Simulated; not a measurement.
# BaZn: vibrational heat capacity

BaZn (space group Pm3̄m, No. 221), a = 3.991 Å. The phonons behind the curve were computed with PBEsol from force constants that density-functional perturbation theory gave on 4 × 4 × 4 wavevectors (a plane-wave cutoff of 420 eV and 12 × 12 × 12 k-points), at the computed lattice constants.

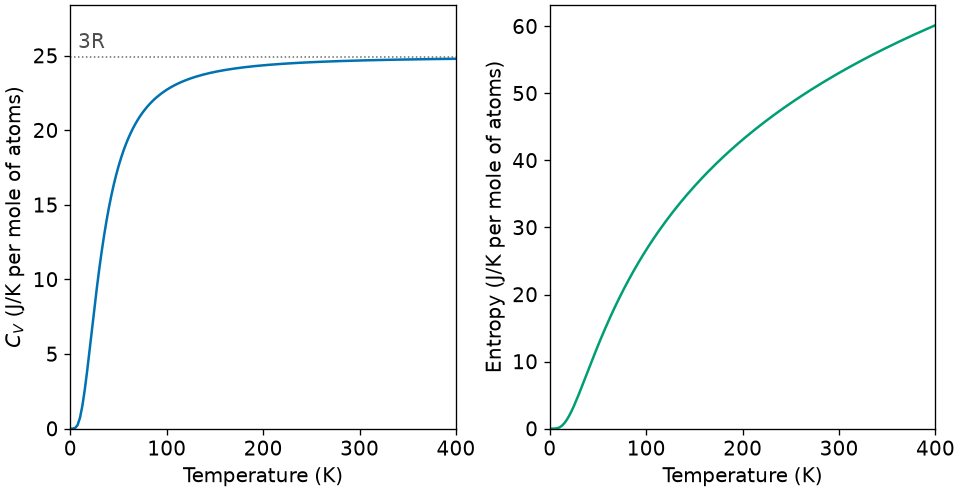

At 300 K the heat capacity is 24.7 J/K per mole of atoms, 99 % of the classical 3R = 24.9. It passes half of the classical value at 34 K. The highest phonon frequency is 105 cm⁻¹, which corresponds to 152 K: far below that temperature the stiffest modes are hardly excited. The vibrational entropy at 300 K is 53.0 J/K per mole of atoms. The calculation is harmonic and at constant volume, so a measured heat capacity at constant pressure lies somewhat higher at high temperature.

Whether BaZn takes this structure at room conditions isn't tested here.

The run (DFPT phonons, PBEsol, BaZn, 2 atoms, k-mesh 12×12×12, cutoff 420 eV, q-mesh 4×4×4) took 7.6 min on 4 threads of Arm Neoverse V2, shared host.
